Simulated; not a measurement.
# Heat capacity of Ra from its phonons

Ra in the cubic space group Im3̄m, a = 5.148 Å. The phonons behind the curve were computed with PBEsol by density-functional perturbation theory on 4 × 4 × 4 wavevectors (a plane-wave cutoff of 540 eV and 12 × 12 × 12 k-points).

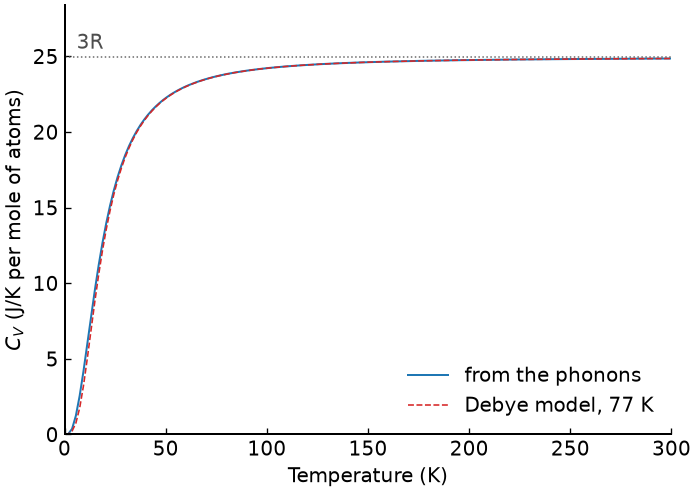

At 300 K the heat capacity is 24.9 J/K per mole of atoms, 100 % of the classical 3R = 24.9. Half of 3R is reached at 19 K and 90 % at 52 K. The highest phonon frequency is 58 cm⁻¹, which corresponds to 84 K: far below that temperature the stiffest modes are hardly excited. The dashed line is a Debye model with 77 K, taken from the second moment of the spectrum. It departs most near 9 K, where it is 1.0 J/K lower than the sum over the computed modes. All of this is harmonic, at constant volume.

Run time: 1.7 min on 8 threads of Intel Xeon Platinum 8488C (Sapphire Rapids), shared host (DFPT phonons, PBEsol, Ra, 1 atom, k-mesh 12×12×12, cutoff 540 eV, q-mesh 4×4×4).
